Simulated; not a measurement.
# Mg_i (4-fold void) in MgF2 (P4_2/mnm), charge +2

How does the lattice of MgF2 (P4_2/mnm) respond to Mg_i (4-fold void) at charge +2, and which states lie at the filling edge? The model is a cell of 72 host atoms with 1 Mg put in.

Program: an electronic-structure code. Level of theory: plane-wave PAW DFT, PBEsol; relaxation and single points of a defect supercell at fixed charge in a uniform background. Results are calculated unless marked as measured.

### Step 1. The starting structure

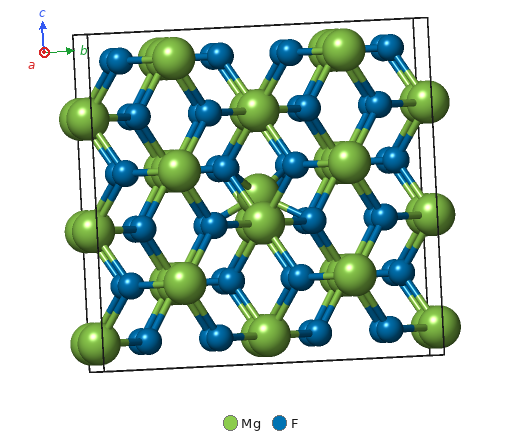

The starting structure, seen slightly off an axis (magnesium green, fluorine blue). Some periodic images of atoms are drawn too.

The cell holds 73 atoms: 25 Mg and 48 F. Its edges and angles: a = 9.279 Å, b = 9.279 Å, c = 9.191 Å, α = 90.0°, β = 90.0°, γ = 90.0°. It derives from MgF2 (space group P4_2/mnm). Nearest the centre at fractional (0.000, 0.250, 0.250): Mg73 at 0.00 Å, F6 at 1.84 Å, F45 at 1.84 Å, F40 at 1.84 Å, F11 at 1.84 Å, Mg26 at 2.44 Å, Mg8 at 2.44 Å, Mg37 at 2.44 Å. The cell carries charge +2.

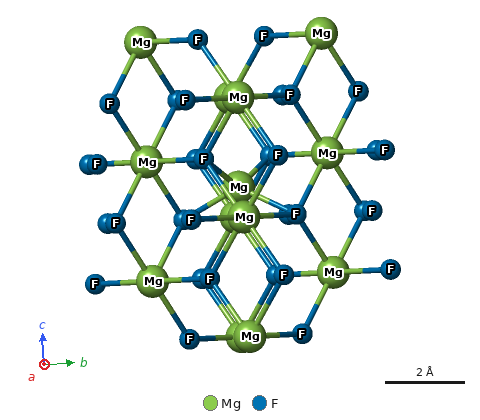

The atoms within 5 Å of the centre. Bonds to atoms that aren't drawn are left out.

As a file:

```xyz
73
Lattice="9.2787 0.0000 0.0000 0.0000 9.2787 0.0000 0.0000 0.0000 9.1909" Properties=species:S:1:pos:R:3 pbc="T T T"
Mg    2.3197    2.3197    1.5318
Mg    0.0000    0.0000    0.0000
F     3.2315    3.2315    0.0000
F     3.7276    0.9118    1.5318
F     1.4079    1.4079    0.0000
F     0.9118    3.7276    1.5318
Mg    2.3197    2.3197    4.5955
Mg    0.0000    0.0000    3.0636
F     3.2315    3.2315    3.0636
F     3.7276    0.9118    4.5955
F     1.4079    1.4079    3.0636
F     0.9118    3.7276    4.5955
Mg    2.3197    2.3197    7.6591
Mg    0.0000    0.0000    6.1273
F     3.2315    3.2315    6.1273
F     3.7276    0.9118    7.6591
F     1.4079    1.4079    6.1273
F     0.9118    3.7276    7.6591
Mg    2.3197    6.9591    1.5318
Mg    0.0000    4.6394    0.0000
F     3.2315    7.8709    0.0000
F     3.7276    5.5512    1.5318
F     1.4079    6.0472    0.0000
F     0.9118    8.3669    1.5318
Mg    2.3197    6.9591    4.5955
Mg    0.0000    4.6394    3.0636
F     3.2315    7.8709    3.0636
F     3.7276    5.5512    4.5955
F     1.4079    6.0472    3.0636
F     0.9118    8.3669    4.5955
Mg    2.3197    6.9591    7.6591
Mg    0.0000    4.6394    6.1273
F     3.2315    7.8709    6.1273
F     3.7276    5.5512    7.6591
F     1.4079    6.0472    6.1273
F     0.9118    8.3669    7.6591
Mg    6.9591    2.3197    1.5318
Mg    4.6394    0.0000    0.0000
F     7.8709    3.2315    0.0000
F     8.3669    0.9118    1.5318
F     6.0472    1.4079    0.0000
F     5.5512    3.7276    1.5318
Mg    6.9591    2.3197    4.5955
Mg    4.6394    0.0000    3.0636
F     7.8709    3.2315    3.0636
F     8.3669    0.9118    4.5955
F     6.0472    1.4079    3.0636
F     5.5512    3.7276    4.5955
Mg    6.9591    2.3197    7.6591
Mg    4.6394    0.0000    6.1273
F     7.8709    3.2315    6.1273
F     8.3669    0.9118    7.6591
F     6.0472    1.4079    6.1273
F     5.5512    3.7276    7.6591
Mg    6.9591    6.9591    1.5318
Mg    4.6394    4.6394    0.0000
F     7.8709    7.8709    0.0000
F     8.3669    5.5512    1.5318
F     6.0472    6.0472    0.0000
F     5.5512    8.3669    1.5318
Mg    6.9591    6.9591    4.5955
Mg    4.6394    4.6394    3.0636
F     7.8709    7.8709    3.0636
F     8.3669    5.5512    4.5955
F     6.0472    6.0472    3.0636
F     5.5512    8.3669    4.5955
Mg    6.9591    6.9591    7.6591
Mg    4.6394    4.6394    6.1273
F     7.8709    7.8709    6.1273
F     8.3669    5.5512    7.6591
F     6.0472    6.0472    6.1273
F     5.5512    8.3669    7.6591
Mg    0.0000    2.3197    2.2977
```

Screening for the image-charge correction: ε∞ = (2.03, 2.03, 2.06), ε0 = (5.73, 5.73, 4.84), from a response run on this crystal (DFPT, PBEsol) at that run's own cell.

The cell's shortest repeat is 9.2 Å.

### Step 2. Geometry, PBEsol

Random displacements of about 0.05 Å break the site symmetry at the start, so that the relaxation can reach a distorted minimum if there is one. Forces are taken at one point at (¼, ¼, ¼). The cell holds 2 electrons fewer than the neutral one, with a uniform background that keeps it neutral on the whole.

The input, qp2.relax/input.yaml:

```yaml
crystal:
  lattice:
    - [4.63936861, 0.0, 0.0]
    - [0.0, 4.63936861, 0.0]
    - [0.0, 0.0, 3.06364118]
  atoms:
    - { symbol: Mg, position: [0.5, 0.5, 0.5] }
    - { symbol: Mg, position: [0.0, 0.0, 0.0] }
    - { symbol: F, position: [0.69653738, 0.69653738, 0.0] }
    - { symbol: F, position: [0.80346262, 0.19653738, 0.5] }
    - { symbol: F, position: [0.30346262, 0.30346262, 0.0] }
    - { symbol: F, position: [0.19653738, 0.80346262, 0.5] }
  supercell: [2, 2, 3]
  defects: [{ interstitial: { symbol: Mg, position: [0.0, 0.25, 0.25] } }]
total_charge: 2
basis:
  ecutwfc: 420
  xc_grid: 2
hamiltonian:
  xc: pbesol
  pseudopotentials: { kind: paw, paw: { folder: soft_1 }, xc_functional: pbe }
kpoints:
  mp_grid: { grid: [1, 1, 1], shift: [0.25, 0.25, 0.25] }
scf:
  occupations: { method: fixed }
  max_iter: 60
output:
  forces: true
  charged_corrections: { epsilon: [2.03, 2.03, 2.06], static_epsilon: [5.73, 5.73, 4.84] }
relax:
  f_tol: 0.02
  max_steps: 80
  random_displacement: { amplitude: 0.05, seed: 7790 }
checkpoint:
  write: "../qp2.relax.run"
  compress: false
  write_wavefunctions: true
  write_every: 100000
```

Command:

```console
$ dft run input.yaml --threads 8 --pin off --max-ram 15073MiB --backend cpu --events-out ev --progress --plain --runs-dir out
```

Numbers of over 12 decimals in the logs are rounded to 6 here.

Output:

```text
[... repeated set-up lines and file paths are left out, and long positions are rounded to six places ...]
Engine: dft, aarch64-unknown-linux-gnu
Pseudopotentials: kind: paw
Pseudopotential: Mg, paw, valence charge 10, recommended cutoff 420 eV (normal), soft_1/Mg.paw
Pseudopotential: F, paw, valence charge 7, recommended cutoff 420 eV (normal), soft_1/F.paw
Functional definition: PBEsol
  exchange = pbesol_x
  correlation = pbesol_c
Crystal: 73 atoms, lattice volume = 791.292 Å³
Basis set: ecut = 420 eV, 15483 PW (Γ), exchange–correlation on 128×128×128 points (8 copies of the dense FFT grid, shifted against one another)
Bands: 365, of which v1, the nominal top of the filled ones, is band 292 counted from 1 (291 counted from 0)
Symmetry: 1 space group operations
k-points: 1
Non-local potential: Mg, projectors of the file, l = 0: 3, l = 1: 2, l = 2: 1
Non-local potential: F, projectors of the file, l = 0: 2, l = 1: 2, l = 2: 1
PAW form: soft (Blöchl's): semilocal exchange-correlation on the pseudo side does not see the compensation charge
PAW frozen core: Mg, regenerated for the run's functional, and the local potential with it (the file was generated under x = pbe(κ = 0.804, μ = 0.219515), c = pbe(β = 0.066725))
PAW frozen core: F, regenerated for the run's functional, and the local potential with it (the file was generated under x = pbe(κ = 0.804, μ = 0.219515), c = pbe(β = 0.066725))
PAW one-centre angular grid: Mg, 110 points (default); XC on 64 Gauss nodes
PAW one-centre angular grid: F, 110 points (default); XC on 64 Gauss nodes
Initial density: superposition of atomic densities (chi_scale 0.1, normalization cell, long waves kept (reshape's long-wave potential 0.66 eV rms))
Initial wavefunctions: pseudopotential atomic-orbital guess
Functional: x = pbesol(κ = 0.804, μ = 0.123457), c = pbesol(β = 0.046)
SCF iter   1: F=—  HF=-86379.891538 eV  |F-HF|=—  |Δ(HF+E_count)|=         —  Δρ=1.21e-1  dr2=7.98e1  ethr=3.10e-3  ⟨swp⟩=5.0  Hψ=1232  notcnv=0  defer=69
preconditioner: auto → Resta (q_TF=auto, 2.594 Å⁻¹)  ε∞=3.0  [insulator: Δε(μ)=3.152 eV  Ē_g=18.200 eV  n_scr=250 (ndim 8)  ℏωp=25.9 eV  f_vac=0.004  ε∞_Penn≈3.0]
SCF iter   2: F=—  HF=-86355.783697 eV  |F-HF|=—  |Δ(HF+E_count)|=    2.41e1  Δρ=5.19e-2  dr2=1.83e1  ethr=3.10e-3  ⟨swp⟩=3.0  Hψ=691  notcnv=0  defer=69
SCF iter   3: F=—  HF=-86352.041603 eV  |F-HF|=—  |Δ(HF+E_count)|=    3.74e0  Δρ=2.01e-2  dr2=3.25e0  ethr=3.10e-3  ⟨swp⟩=2.0  Hψ=566  notcnv=0  defer=70
SCF iter   4: F=—  HF=-86351.257053 eV  |F-HF|=—  |Δ(HF+E_count)|=   7.85e-1  Δρ=4.57e-3  dr2=1.94e-1  ethr=5.57e-4  ⟨swp⟩=4.0  Hψ=595  notcnv=0  defer=71
SCF iter   5: F=—  HF=-86351.263602 eV  |F-HF|=—  |Δ(HF+E_count)|=   6.55e-3  Δρ=1.65e-3  dr2=1.52e-2  ethr=3.32e-5  ⟨swp⟩=2.0  Hψ=580  notcnv=0  defer=71
SCF iter   6: F=—  HF=-86351.275991 eV  |F-HF|=—  |Δ(HF+E_count)|=   1.24e-2  Δρ=1.33e-3  dr2=7.79e-3  ethr=2.61e-6  ⟨swp⟩=3.0  Hψ=492  notcnv=0  defer=71
SCF iter   7: F=—  HF=-86351.276653 eV  |F-HF|=—  |Δ(HF+E_count)|=   6.62e-4  Δρ=1.62e-4  dr2=1.29e-4  ethr=1.33e-6  ⟨swp⟩=2.0  Hψ=491  notcnv=0  defer=71
SCF iter   8: F=—  HF=-86351.276915 eV  |F-HF|=—  |Δ(HF+E_count)|=   2.62e-4  Δρ=5.41e-5  dr2=1.30e-5  ethr=2.20e-8  ⟨swp⟩=2.0  Hψ=564  notcnv=0  defer=71
SCF iter   9: F=-86351.276917 eV  HF=-86351.276917 eV  |F-HF|=3.45e-7  |Δ(HF+E_count)|=   1.39e-6  Δρ=1.91e-5  dr2=1.78e-6  ethr=1.71e-9  ⟨swp⟩=4.0  Hψ=1085  notcnv=0
SCF 1 converged in 9 iterations: F = -86351.276917 eV  dr2 = 1.78e-6
  greatest PAW one-centre occupation: 1.000 electrons in one spin orbital (limit 2), on the Mg atom at site 72 (counted from 0), in its partial waves of l = 1
relax step   1: F+E_penalty+E_count = -86351.27691712 eV  Δ(F+E_penalty+E_count) = +0.000e0 eV  max|allowed force component| = 5.641e0 eV/Å  Δτ_max = 0.0000 Å  (9 SCF iters, dr2 threshold 1.00e-5 eV, accepted)
[... the SCF cycles and remarks between the steps are left out from here to the last step ...]
relax step   2: F+E_penalty+E_count = -86354.22387584 eV  Δ(F+E_penalty+E_count) = -2.947e0 eV  max|allowed force component| = 3.403e0 eV/Å  Δτ_max = 0.1293 Å  (6 SCF iters, dr2 threshold 1.00e-4 eV, accepted)
relax step   3: F+E_penalty+E_count = -86356.13534734 eV  Δ(F+E_penalty+E_count) = -1.911e0 eV  max|allowed force component| = 8.631e-1 eV/Å  Δτ_max = 0.2000 Å  (6 SCF iters, dr2 threshold 1.00e-4 eV, accepted)
relax step   4: F+E_penalty+E_count = -86356.42456123 eV  Δ(F+E_penalty+E_count) = -2.892e-1 eV  max|allowed force component| = 6.715e-1 eV/Å  Δτ_max = 0.2000 Å  (6 SCF iters, dr2 threshold 4.79e-5 eV, accepted)
relax step   5: F+E_penalty+E_count = -86356.59340514 eV  Δ(F+E_penalty+E_count) = -1.688e-1 eV  max|allowed force component| = 4.880e-1 eV/Å  Δτ_max = 0.2000 Å  (5 SCF iters, dr2 threshold 2.90e-5 eV, accepted)
relax step   6: F+E_penalty+E_count = -86356.73718084 eV  Δ(F+E_penalty+E_count) = -1.438e-1 eV  max|allowed force component| = 1.091e-1 eV/Å  Δτ_max = 0.2000 Å  (5 SCF iters, dr2 threshold 1.00e-4 eV, accepted)
relax step   7: F+E_penalty+E_count = -86356.75099497 eV  Δ(F+E_penalty+E_count) = -1.381e-2 eV  max|allowed force component| = 8.038e-3 eV/Å  Δτ_max = 0.0743 Å  (7 SCF iters, dr2 threshold 7.44e-7 eV, accepted)
iter 1 solved again at ethr=2.43e-11 eV; its pass at ethr=3.10e-3 eV (dr2=1.42e-7 eV) is discarded
SCF iter   1: F=—  HF=-86356.751016 eV  |F-HF|=—  |Δ(HF+E_count)|=         —  Δρ=5.56e-6  dr2=1.45e-7  ethr=2.43e-11  ⟨swp⟩=1.0  Hψ=889  notcnv=0  defer=69
SCF iter   2: F=-86356.750995 eV  HF=-86356.750995 eV  |F-HF|=4.89e-9  |Δ(HF+E_count)|=   2.13e-5  Δρ=1.86e-6  dr2=2.95e-8  ethr=1.71e-11  ⟨swp⟩=3.0  Hψ=1273  notcnv=0
SCF 8 converged in 2 iterations: F = -86356.750995 eV  dr2 = 2.95e-8
relax step   8: F+E_penalty+E_count = -86356.75099502 eV  Δ(F+E_penalty+E_count) = -5.022e-8 eV  max|allowed force component| = 8.044e-3 eV/Å  Δτ_max = 0.0000 Å  (2 SCF iters, accepted)
NSCF: frozen V_eff on 1 k-points
the band table was solved once a step of the walk had ended and its energy, with any forces and stress, was formed, with the checks that follow a solve (1490 applications of the Hamiltonian). They found nothing against the state; [...]
SCF converged after 2 iterations
Free energy (F): -86356.750995 eV
Harris-Foulkes:  -86356.750995 eV  (|F-HF|=4.89e-9)
Internal energy: -86356.750995 eV  (E = F + TS)
E sigma→0 (E₀):  -86356.750995 eV
Fermi energy:    2.462152 eV
--- Per-component energies (eV) ---
  E_band       = -10121.984629
  E_kinetic    = 11308.531636
  E_local      = -67719.038269  (includes V_loc(G=0)·N_el)
  E_nonlocal   = 9079.120964
  E_hartree    = 23671.827973
  E_xc         = -4322.653085
  E_vxc        = -5583.431092  (∫ρ·V_xc dr)
  E_paw        = -16762.089591  (= ΣΔE_a)
  E_vpaw       = -4550.855498  (= ΣTr[D̂ρ^β])
  E_aug_tail   = 0.027902  (compensation charges beyond the density's cutoff)
  E_ewald      = -41615.987331
  E_core_change = 3.508806  (= ΣΔE_core)
  E_smearing   = -0.000000  (= −TS)
  E_closure    = 0.000000  (closes the sum)
  E_deformation_potential = 26.278180  (in the stress; not in F)
  Σ components = -86356.750995   (vs F -86356.750995, Δ=0.00e0)
--- Forces (eV/Å), atoms counted from 1 ---
  atom   1  Mg    -0.00277709    -0.00105184    -0.00082966
  atom   2  Mg     0.00299544    -0.00128653     0.00041000
  [... 3 atoms left out ...]
  atom   6  F      0.00305678     0.00141364    -0.00132423
  [... 1 atom left out ...]
  atom   8  Mg     0.00074732    -0.00000847    -0.00273469
  [... 2 atoms left out ...]
  atom  11  F      0.00047638    -0.00306363    -0.00036067
  atom  12  F      0.00254949     0.00103800    -0.00002335
  [... 13 atoms left out ...]
  atom  26  Mg     0.00124776     0.00000384    -0.00198491
  [... 10 atoms left out ...]
  atom  37  Mg     0.00127741     0.00033786     0.00013095
  [... 2 atoms left out ...]
  atom  40  F     -0.00265136    -0.00027849    -0.00125022
  [... 4 atoms left out ...]
  atom  45  F      0.00121069     0.00250247    -0.00205988
  [... 27 atoms left out ...]
  atom  73  Mg    -0.00122938    -0.00102274    -0.00686395
  max |Σ_I F_I| component: 1.35e-5 eV/Å
--- Charged-cell corrections in eV (Makov–Payne, q = +2.000 e, ε = [5.730, 5.730, 4.840]) ---
  F (periodic)     = -86356.750995  (uncorrected; the corrections below are reported, never added to it)
  E_corr1          = +1.627891  (monopole, q²α_M/2ε̄L, of the cell on which ε is isotropic)
  F Makov-Payne    = -86355.123104  (F + E_corr1; no measured alignment; for a localised charge, not one spread in a band: unchecked)
  no potential alignment in this run, which stands beside a crystal: run the host's input off dft write-host-input, and read the two finished runs by dft place-levels (neither reads a slab, a wire or a sheet, whose cell leaves a vacuum)
--- Band table (eV) ---
  k-point 0: bands = ["-68.8086", "-68.6071", "-68.6069", "-68.2517", [... 357 left out ...] "18.0121", "18.0180", "18.0903", "18.0987"]
--- Relaxed structure (8 steps of the walk, 8 accepted, 0 SCFs on fresh bases) ---
  F+E_penalty+E_count = -86356.75099502 eV   max|allowed force component| = 8.044e-3 eV/Å
  atoms:
    - { symbol: Mg, position: [0.290078, 0.260794, 0.167543] }
    - { symbol: Mg, position: [0.000863, -0.020308, -0.005473] }
    [... 3 atoms left out ...]
    - { symbol: F, position: [0.113058, 0.417971, 0.167677] }
    [... 1 atom left out ...]
    - { symbol: Mg, position: [0.000896, -0.020392, 0.340674] }
    [... 2 atoms left out ...]
    - { symbol: F, position: [0.136584, 0.166748, 0.311871] }
    - { symbol: F, position: [0.095413, 0.403944, 0.494137] }
    [... 13 atoms left out ...]
    - { symbol: Mg, position: [-0.001249, 0.520307, 0.340670] }
    [... 10 atoms left out ...]
    - { symbol: Mg, position: [0.709610, 0.239114, 0.167527] }
    [... 2 atoms left out ...]
    - { symbol: F, position: [0.886599, 0.081948, 0.167660] }
    [... 4 atoms left out ...]
    - { symbol: F, position: [0.863050, 0.333177, 0.311892] }
    [... 27 atoms left out ...]
    - { symbol: Mg, position: [-0.000158, 0.249963, 0.167802] }
```

Run time: 55 s. Hardware: 8 threads of Arm Neoverse V1, shared host; peak memory 1.9 GiB.

The steps of the relaxation:

| step | energy less that of the first step (eV) | largest force component (eV/Å) |
| --- | --- | --- |
| 1 | 0.0000 | 5.6412 |
| 2 | -2.9470 | 3.4028 |
| 3 | -4.8584 | 0.8631 |
| 4 | -5.1476 | 0.6715 |
| 5 | -5.3165 | 0.4880 |
| 6 | -5.4603 | 0.1091 |
| 7 | -5.4741 | 0.0080 |
| 8 | -5.4741 | 0.0080 |

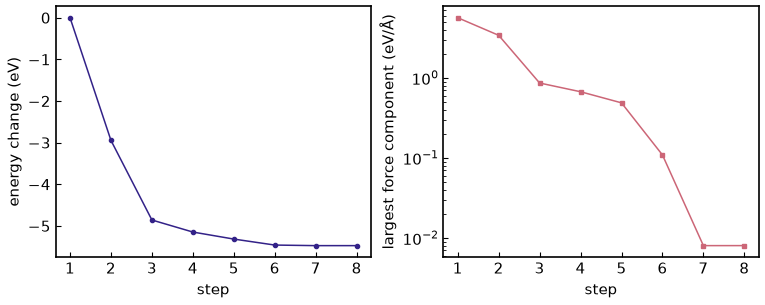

Energy and largest force along the relaxation.

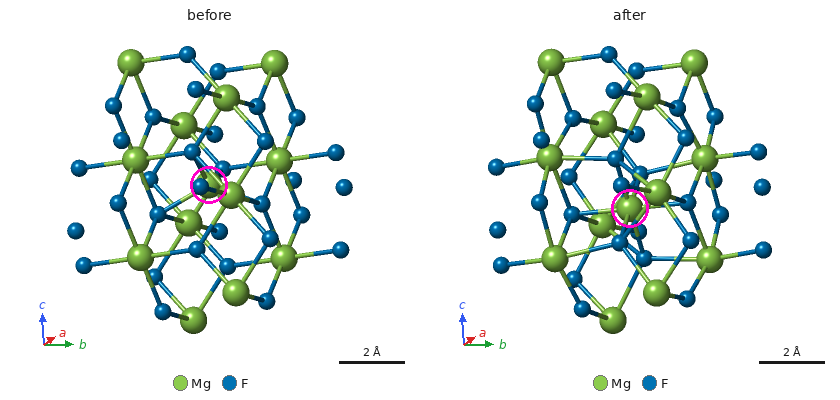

Before and after: the atoms that start within 5 Å of the centre. Mg73, which moves most, is ringed if it is among them. Bonds to atoms that aren't drawn are left out.

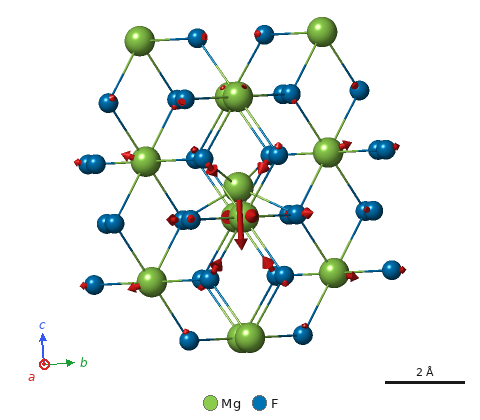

Displacements in the relaxation from the typed sites near the centre, exaggerated, the mean shift taken out; the longest in the cell stands for 0.75 Å. Bonds to atoms that aren't drawn are left out.

The atoms that moved most (Å, from the sites as typed, ahead of the random displacement, the mean shift of all atoms taken out):

| atom | dx | dy | dz | length |
| --- | --- | --- | --- | --- |
| Mg73 | 0.000 | 0.000 | -0.753 | 0.753 |
| Mg1 | 0.373 | 0.101 | 0.010 | 0.387 |
| Mg37 | -0.373 | -0.101 | 0.010 | 0.387 |
| F5 | -0.140 | 0.140 | 0.217 | 0.294 |
| F39 | 0.140 | -0.140 | 0.217 | 0.294 |
| F11 | -0.139 | 0.140 | -0.195 | 0.277 |
| F45 | 0.139 | -0.140 | -0.195 | 0.277 |
| F6 | 0.139 | 0.151 | 0.012 | 0.205 |

The largest force component ends at 0.0080 eV/Å, within the tolerance of 0.02 eV/Å. The energy fell by 5.47 eV, counted from the randomly displaced start.

Neighbours of Mg73 at the end:

| atom | distance (Å) |
| --- | --- |
| F6 | 1.880 |
| F40 | 1.880 |
| F11 | 1.990 |
| F45 | 1.990 |
| F5 | 1.991 |
| F39 | 1.991 |
| Mg37 | 2.695 |
| Mg1 | 2.695 |

(Part 1 of 2 ends here.)

[Logs are printed without paths, hosts, clocks, repeated set-up lines and the standing remarks that a program may print on its own settings, such as how far it seeks lower states.]

[Hosts, paths, dates, database ids (printed as entryN), source tags and the programs' standing remarks are cut or masked in the printed files.]

[A defect's name tells the site on which it was built; relaxed atoms can leave that site.]

[For some hosts the program warned that the k-mesh of the response run may be too coarse for force constants and the static dielectric constant; such warnings are not shown here.]
